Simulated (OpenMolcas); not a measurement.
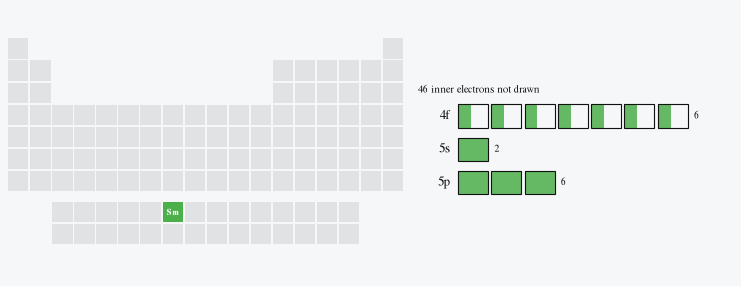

Left, the place of samarium in the periodic table; right, the outer shells of the leading configuration of the lowest level: a box for each of the 2l + 1 orbitals, shaded by the share of the shell that is filled, with the electron count at the right.

## Multiconfigurational calculation for Sm²⁺ (part 1 of 2)

Sm²⁺, among 8 point charges of −2 e at 2.89 Å, square antiprism (D4d), axial distortion 1.07, whose field is part of the energies. Computed at this level: state-averaged CASSCF, active space 6 electrons in the shell 4f, basis ANO-RCC-VDZP, DKH2 scalar Hamiltonian, spin-orbit coupling by RASSI with atomic mean-field integrals (OpenMolcas).

The input:
```
&GATEWAY
Coord
1

Sm 0.0 0.0 0.0
Basis=ANO-RCC-VDZP
Group=NoSym
NoMove
AngMom=0.0 0.0 0.0
AMFI
XField
8 Angstrom 0
2.342237 0.970186 1.387359 -2.000000
-0.970186 2.342237 1.387359 -2.000000
-2.342237 -0.970186 1.387359 -2.000000
0.970186 -2.342237 1.387359 -2.000000
2.342237 -0.970186 -1.387359 -2.000000
0.970186 2.342237 -1.387359 -2.000000
-2.342237 0.970186 -1.387359 -2.000000
-0.970186 -2.342237 -1.387359 -2.000000
&SEWARD
&RASSCF
FileOrb=start.orb
Symmetry=1
Spin=7
nActEl=6 0 0
Inactive=27
Ras2=7
CIRoot=7 7 1
SDav=7
CIMx=300
Iter=120 100
PrWF=0.3
OrbListing=Nothing
MaxOrb=0
>>> COPY $Project.JobIph JOB001
&RASSCF
FileOrb=start.orb
Symmetry=1
Spin=5
nActEl=6 0 0
Inactive=27
Ras2=7
CIRoot=140 140 1
SDav=140
CIMx=300
Iter=120 100
PrWF=0.3
OrbListing=Nothing
MaxOrb=0
CIOnly
>>> COPY $Project.JobIph JOB002
&RASSCF
FileOrb=start.orb
Symmetry=1
Spin=3
nActEl=6 0 0
Inactive=27
Ras2=7
CIRoot=162 162 1
SDav=588
CIMx=300
Iter=120 100
PrWF=0.3
OrbListing=Nothing
MaxOrb=0
CIOnly
>>> COPY $Project.JobIph JOB003
&RASSCF
FileOrb=start.orb
Symmetry=1
Spin=1
nActEl=6 0 0
Inactive=27
Ras2=7
CIRoot=162 162 1
SDav=490
CIMx=300
Iter=120 100
PrWF=0.3
OrbListing=Nothing
MaxOrb=0
CIOnly
>>> COPY $Project.JobIph JOB004
&RASSI
NrOfJobIphs=3 7 86 76
1 2 3 4 5 6 7
1 2 3 4 5 6 7 8 9 10 11 12 13 14 15 16 17 18 19 20 21 22 23 24 25 26 27
28 29 30 31 32 33 34 35 36 37 38 39 40 41 42 43 44 45 46 47 48 49 50 51
52 53 54 55 56 57 58 59 60 61 62 63 64 65 66 67 68 69 70 71 72 73 74 75
76 77 78 79 80 81 82 83 84 85 86
1 2 3 4 5 6 7 8 9 10 11 12 13 14 15 16 17 18 19 20 21 22 23 24 25 26 27
28 29 30 31 32 33 34 35 36 37 38 39 40 41 42 43 44 45 46 47 48 49 50 51
52 53 54 55 56 57 58 59 60 61 62 63 64 65 66 67 68 69 70 71 72 73 74 75
76
IphNames
JOB001
JOB002
JOB003
EJob
SpinOrbit
DIPRint=1.0
SOCoupling=1000.0
Subsets=2
Property=9
'ANGMOM' 1 'ANGMOM' 2 'ANGMOM' 3 'MLTPL  1' 1 'MLTPL  1' 2 'MLTPL  1' 3
'AMFI' 1 'AMFI' 2 'AMFI' 3
SOProperty=3
'ANGMOM' 1 'ANGMOM' 2 'ANGMOM' 3
```

The file start.orb holds starting orbitals from an earlier step. A driver script formed the levels outside the program, from RASSI's spin-orbit matrix and the active-space energies, averaged over the components of each term or state.

Hardware: 1 CPU thread, shared host.

Command:
```bash
OMP_NUM_THREADS=1 MOLCAS_MEM=2252 MOLCAS_PROJECT=a pymolcas a.inp > a.log  # once for each step of the input, in one work folder
```

Log (extracts):
```
--- SEWARD ---
Basis set label: SM.ANO-RCC...7S6P4D2F1G.

      Electronic valence basis set:
      ------------------
      Associated Effective Charge  62.000000 au
      Associated Actual Charge     62.000000 au
      Nuclear Model: Point charge

      Shell  nPrim  nBasis  Cartesian Spherical Contaminant
         s      25       7        X
         p      22       6        X
         d      15       4                 X
         f      11       2                 X
         g       4       1                 X
                  Relativistic Douglas-Kroll-Hess integrals:
                    - DKH order of Hamiltonian: 2
                    - DKH order of Properties : 0
                  Atomic mean-field integrals
--- RASSCF ---
Wave function specifications:
      -----------------------------

      Number of closed shell electrons          54
      Number of electrons in active shells       6
      Max number of holes in RAS1 space          0
      Max nr of electrons in RAS3 space          0
      Number of inactive orbitals               27
      Number of active orbitals                  7
      Number of secondary orbitals              34
      Spin quantum number                      3.0
      State symmetry                             1
Orbital specifications:
      -----------------------

      Symmetry species                           1
                                                 a
      Frozen orbitals                            0
      Inactive orbitals                         27
      Active orbitals                            7
      RAS1 orbitals                              0
      RAS2 orbitals                              7
      RAS3 orbitals                              0
      Secondary orbitals                        34
      Deleted orbitals                           0
      Number of basis functions                 68
      Number of CSFs                             7
      Number of root(s) required                 7
      Iter CI   SX   CI       RASSCF       Energy    max ROT     max BLB   max BLB  Level Ln srch  Step   QN
          iter iter root      energy       change     param      element    value   shift minimum  type update
 Nr of preliminary CI iterations:   1
      Total energies have been shifted. Add               -10000.00 au
        1   1    9    0  -423.73196996    0.00E+00  -2.54E-02   27  42 1  6.98E-02*  0.75   0.00    SX    NO
        2   1    9    0  -423.73916329   -7.19E-03* -1.18E-02   18  42 1  3.48E-02*  0.65   0.00    SX    NO
        3   1    9    0  -423.74085022   -1.69E-03* -7.34E-03   27  42 1  1.78E-02*  0.70   0.00    SX    NO
        4   1    8    0  -423.74137148   -5.21E-04*  3.65E-03   18  42 1  1.05E-02*  0.67   0.00    SX    NO
        5   1    8    0  -423.74152929   -1.58E-04* -1.73E-03   18  42 1 -5.60E-03*  0.69   0.67    QN   YES
        6   1    7    0  -423.74159855   -6.93E-05* -1.77E-03   25  37 1  1.05E-03*  0.68   1.13    QN   YES
        7   1    7    0  -423.74160600   -7.45E-06* -1.68E-03   25  37 1  5.23E-04*  0.68   1.95    LS   YES
        8   1    7    0  -423.74160833   -2.33E-06* -5.72E-04   27  42 1 -7.73E-04*  0.68   1.01    QN   YES
        9   1    7    0  -423.74161034   -2.01E-06* -4.37E-04   27  42 1 -2.85E-04*  0.68   1.76    LS   YES
       10   1    7    0  -423.74161080   -4.64E-07*  2.80E-04   25  37 1 -4.41E-04*  0.68   1.00    QN   YES
       11   1    6    0  -423.74161124   -4.40E-07*  3.97E-04   25  37 1 -2.32E-04*  0.68   2.42    LS   YES
       12   1    6    0  -423.74161147   -2.32E-07*  1.30E-04   24  45 1 -7.70E-05   0.68   1.00    QN   YES
       13   1    6    0  -423.74161149   -2.02E-08*  1.50E-04   25  37 1  3.93E-05   0.68   2.07    QN   YES
       14   1    5    0  -423.74161150   -7.94E-09   6.91E-06   27  56 1  9.60E-06   0.68   1.03    QN   YES
      Convergence after 14 iterations
       15   1    5    0  -423.74161150   -1.13E-10   6.91E-06   24  45 1  3.82E-06   0.68   1.03    QN   YES
      Natural orbitals and occupation numbers for root  1
      sym 1:   0.000000   1.000000   1.000000   1.000000   1.000000   1.000000   1.000000
      Natural orbitals and occupation numbers for root  2
      sym 1:   1.000000   1.000000   1.000000   1.000000   1.000000   1.000000   0.000000
      Natural orbitals and occupation numbers for root  3
      sym 1:   1.000000   1.000000   0.000000   1.000000   1.000000   1.000000   1.000000
::    RASSCF root number  1 Total energy: -10423.74516216
::    RASSCF root number  2 Total energy: -10423.74516216
::    RASSCF root number  3 Total energy: -10423.74213030
::    RASSCF root number  4 Total energy: -10423.74213030
::    RASSCF root number  5 Total energy: -10423.73920325
::    RASSCF root number  6 Total energy: -10423.73920325
::    RASSCF root number  7 Total energy: -10423.73828910
--- RASSCF ---
Wave function specifications:
      -----------------------------

      Number of closed shell electrons          54
      Number of electrons in active shells       6
      Max number of holes in RAS1 space          0
      Max nr of electrons in RAS3 space          0
      Number of inactive orbitals               27
      Number of active orbitals                  7
      Number of secondary orbitals              34
      Spin quantum number                      2.0
      State symmetry                             1
Orbital specifications:
      -----------------------

      Symmetry species                           1
                                                 a
      Frozen orbitals                            0
      Inactive orbitals                         27
      Active orbitals                            7
      RAS1 orbitals                              0
      RAS2 orbitals                              7
      RAS3 orbitals                              0
      Secondary orbitals                        34
      Deleted orbitals                           0
      Number of basis functions                 68
      Number of CSFs                           140
      Number of root(s) required               140
      Iter CI   SX   CI       RASSCF       Energy    max ROT     max BLB   max BLB  Level Ln srch  Step   QN
          iter iter root      energy       change     param      element    value   shift minimum  type update
 Nr of preliminary CI iterations:   1
        1   1    0    0-10423.54147266    0.00E+00   0.00E+00   31  56 1 -1.79E-02*  0.00   0.00    SX    NO
      Natural orbitals and occupation numbers for root  1
      sym 1:   0.771557   0.908379   0.818462   0.925578   0.908379   0.896088   0.771557
      Natural orbitals and occupation numbers for root  2
      sym 1:   0.771557   0.818462   0.896088   0.925578   0.908379   0.908379   0.771557
      Natural orbitals and occupation numbers for root  3
      sym 1:   0.918063   0.910698   0.802204   0.762016   0.927235   0.863641   0.816143
::    RASSCF root number  1 Total energy: -10423.64359434
::    RASSCF root number  2 Total energy: -10423.64359434
::    RASSCF root number  3 Total energy: -10423.64270159
::    RASSCF root number  4 Total energy: -10423.64270159
::    RASSCF root number  5 Total energy: -10423.64267776
::    RASSCF root number  6 Total energy: -10423.62949319
::    RASSCF root number  7 Total energy: -10423.62942833
::    RASSCF root number  8 Total energy: -10423.62942833
::    RASSCF root number  9 Total energy: -10423.62924008
::    RASSCF root number 10 Total energy: -10423.62924007
::    RASSCF root number 11 Total energy: -10423.62894894
::    RASSCF root number 12 Total energy: -10423.62894894
::    RASSCF root number 13 Total energy: -10423.62859832
::    RASSCF root number 14 Total energy: -10423.62859156
::    RASSCF root number 15 Total energy: -10423.62841333
::    RASSCF root number 16 Total energy: -10423.62841332
::    RASSCF root number 17 Total energy: -10423.62824348
::    RASSCF root number 18 Total energy: -10423.62824348
::    RASSCF root number 19 Total energy: -10423.62798978
::    RASSCF root number 20 Total energy: -10423.62798978
::    RASSCF root number 21 Total energy: -10423.62797257
::    RASSCF root number 22 Total energy: -10423.62797257
::    RASSCF root number 23 Total energy: -10423.62515034
::    RASSCF root number 24 Total energy: -10423.62514175
::    RASSCF root number 25 Total energy: -10423.62425277
::    RASSCF root number 26 Total energy: -10423.62425277
::    RASSCF root number 27 Total energy: -10423.62316790
::    RASSCF root number 28 Total energy: -10423.62316790
::    RASSCF root number 29 Total energy: -10423.62226146
::    RASSCF root number 30 Total energy: -10423.62226146
--- RASSCF ---
Wave function specifications:
      -----------------------------

      Number of closed shell electrons          54
      Number of electrons in active shells       6
      Max number of holes in RAS1 space          0
      Max nr of electrons in RAS3 space          0
      Number of inactive orbitals               27
      Number of active orbitals                  7
      Number of secondary orbitals              34
      Spin quantum number                      1.0
      State symmetry                             1
Orbital specifications:
      -----------------------

      Symmetry species                           1
                                                 a
      Frozen orbitals                            0
      Inactive orbitals                         27
      Active orbitals                            7
      RAS1 orbitals                              0
      RAS2 orbitals                              7
      RAS3 orbitals                              0
      Secondary orbitals                        34
      Deleted orbitals                           0
      Number of basis functions                 68
      Number of CSFs                           588
      Number of root(s) required               162
      Iter CI   SX   CI       RASSCF       Energy    max ROT     max BLB   max BLB  Level Ln srch  Step   QN
          iter iter root      energy       change     param      element    value   shift minimum  type update
 Nr of preliminary CI iterations:   1
        1   1    0    0-10423.53535860    0.00E+00   0.00E+00   31  56 1 -2.10E-02*  0.00   0.00    SX    NO
      Natural orbitals and occupation numbers for root  1
      sym 1:   0.841977   0.842911   0.883909   0.862405   0.883909   0.842911   0.841977
      Natural orbitals and occupation numbers for root  2
      sym 1:   0.827546   0.853442   0.883134   0.887443   0.868287   0.853460   0.826688
      Natural orbitals and occupation numbers for root  3
      sym 1:   0.826688   0.853442   0.883134   0.887443   0.868287   0.853460   0.827546
::    RASSCF root number  1 Total energy: -10423.55975279
::    RASSCF root number  2 Total energy: -10423.55969865
::    RASSCF root number  3 Total energy: -10423.55969865
::    RASSCF root number  4 Total energy: -10423.55597301
::    RASSCF root number  5 Total energy: -10423.55593891
::    RASSCF root number  6 Total energy: -10423.55593891
::    RASSCF root number  7 Total energy: -10423.55583898
::    RASSCF root number  8 Total energy: -10423.55583898
::    RASSCF root number  9 Total energy: -10423.55567933
::    RASSCF root number 10 Total energy: -10423.55567933
::    RASSCF root number 11 Total energy: -10423.55546814
::    RASSCF root number 12 Total energy: -10423.55546576
::    RASSCF root number 13 Total energy: -10423.55520580
::    RASSCF root number 14 Total energy: -10423.55520580
::    RASSCF root number 15 Total energy: -10423.55489229
::    RASSCF root number 16 Total energy: -10423.55489229
::    RASSCF root number 17 Total energy: -10423.55451023
::    RASSCF root number 18 Total energy: -10423.55451023
::    RASSCF root number 19 Total energy: -10423.55402496
::    RASSCF root number 20 Total energy: -10423.55402496
::    RASSCF root number 21 Total energy: -10423.55337603
::    RASSCF root number 22 Total energy: -10423.55337603
::    RASSCF root number 23 Total energy: -10423.55246276
::    RASSCF root number 24 Total energy: -10423.55246276
::    RASSCF root number 25 Total energy: -10423.55120739
::    RASSCF root number 26 Total energy: -10423.55120739
::    RASSCF root number 27 Total energy: -10423.55107858
::    RASSCF root number 28 Total energy: -10423.55104265
::    RASSCF root number 29 Total energy: -10423.55104265
::    RASSCF root number 30 Total energy: -10423.55093908
--- RASSCF ---
Wave function specifications:
      -----------------------------

      Number of closed shell electrons          54
      Number of electrons in active shells       6
      Max number of holes in RAS1 space          0
      Max nr of electrons in RAS3 space          0
      Number of inactive orbitals               27
      Number of active orbitals                  7
      Number of secondary orbitals              34
      Spin quantum number                      0.0
      State symmetry                             1
Orbital specifications:
      -----------------------

      Symmetry species                           1
                                                 a
      Frozen orbitals                            0
      Inactive orbitals                         27
      Active orbitals                            7
      RAS1 orbitals                              0
      RAS2 orbitals                              7
      RAS3 orbitals                              0
      Secondary orbitals                        34
      Deleted orbitals                           0
      Number of basis functions                 68
      Number of CSFs                           490
      Number of root(s) required               162
      Iter CI   SX   CI       RASSCF       Energy    max ROT     max BLB   max BLB  Level Ln srch  Step   QN
          iter iter root      energy       change     param      element    value   shift minimum  type update
 Nr of preliminary CI iterations:   1
        1   1    0    0-10423.48816230    0.00E+00   0.00E+00   31  56 1 -2.45E-02*  0.00   0.00    SX    NO
      Natural orbitals and occupation numbers for root  1
      sym 1:   0.843914   0.851223   0.870569   0.868588   0.870569   0.851223   0.843914
      Natural orbitals and occupation numbers for root  2
      sym 1:   0.621441   1.051336   0.796133   1.062180   0.796133   1.051336   0.621441
      Natural orbitals and occupation numbers for root  3
      sym 1:   0.501500   1.036181   0.826167   1.090942   0.993228   0.991426   0.560556
::    RASSCF root number  1 Total energy: -10423.52190670
::    RASSCF root number  2 Total energy: -10423.51942232
::    RASSCF root number  3 Total energy: -10423.51940241
::    RASSCF root number  4 Total energy: -10423.51940241
::    RASSCF root number  5 Total energy: -10423.51934147
::    RASSCF root number  6 Total energy: -10423.51934147
::    RASSCF root number  7 Total energy: -10423.51923537
::    RASSCF root number  8 Total energy: -10423.51923537
::    RASSCF root number  9 Total energy: -10423.51907826
::    RASSCF root number 10 Total energy: -10423.51907379
::    RASSCF root number 11 Total energy: -10423.51885079
::    RASSCF root number 12 Total energy: -10423.51885079
::    RASSCF root number 13 Total energy: -10423.51854299
::    RASSCF root number 14 Total energy: -10423.51854299
::    RASSCF root number 15 Total energy: -10423.51813373
::    RASSCF root number 16 Total energy: -10423.51813373
::    RASSCF root number 17 Total energy: -10423.51760476
::    RASSCF root number 18 Total energy: -10423.51760476
::    RASSCF root number 19 Total energy: -10423.51694169
::    RASSCF root number 20 Total energy: -10423.51694169
::    RASSCF root number 21 Total energy: -10423.51613657
::    RASSCF root number 22 Total energy: -10423.51613657
::    RASSCF root number 23 Total energy: -10423.51518964
::    RASSCF root number 24 Total energy: -10423.51518964
::    RASSCF root number 25 Total energy: -10423.51411659
::    RASSCF root number 26 Total energy: -10423.51411659
::    RASSCF root number 27 Total energy: -10423.51324080
::    RASSCF root number 28 Total energy: -10423.51320978
::    RASSCF root number 29 Total energy: -10423.51320978
::    RASSCF root number 30 Total energy: -10423.51311993
```

(Continued in part 2.) Outcome of the run: converged.

Time and hardware: the OpenMolcas run behind this took 1.8 min of wall time on one thread (processor not recorded).
